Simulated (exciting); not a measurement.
# The O K absorption edge of AlBO₃: the core exciton

AlBO₃ in the trigonal space group R3̄c; a = 4.464 Å and c = 13.745 Å. The all-electron program exciting solved the Bethe–Salpeter equation for the O K edge on LDA bands, with 28 empty bands on 3 × 3 × 3 k-points and a Lorentzian half width of 0.45 eV. One curve leaves out the interaction between the excited electron and the core hole.

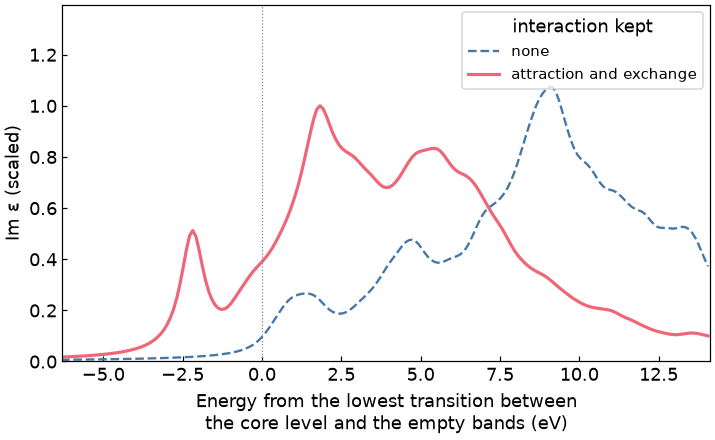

In the range drawn the curve without any interaction is highest at 9.1 eV, the one with the full interaction at 1.8 eV. Of the absorption drawn, the part below 3 eV rises from 10 to 40 %: the attraction between the electron and the hole moves weight down. The maximum at −2.2 eV lies under the onset: there the electron is bound to the core hole. On 27 k-points such energies aren't converged. Leaving out the exchange part of the interaction changes the curve by at most 6 % of its height. Small wiggles at higher energy come partly from the coarse mesh. Absolute edge energies aren't given, since Kohn–Sham levels miss them by far.

Values given without a source come from calculations.

Measured cost of this study's runs, whether or not they are used above (exciting, LDA, LAPW, AlBO3, 10 atoms, k-mesh 3×3×3), on shared hosts:

| run | empty bands | hardware | runs | wall time |
| --- | --- | --- | --- | --- |
| SCF | – | 4 MPI ranks of Arm Neoverse V1 | 2 | 2.2 to 2.5 min each |
| core-level BSE | 28 | 4 MPI ranks of Arm Neoverse V1 | 1 | 14 min |
| independent-particle core spectrum, from stored matrix elements | 28 | 4 threads of Arm Neoverse V1 | 1 | 1.5 s |
| core-level BSE without exchange, from stored matrix elements | 28 | 4 threads of Arm Neoverse V1 | 1 | 4.5 s |

Each time is that of one step. Some steps read the files of earlier runs, which need not all be listed here.
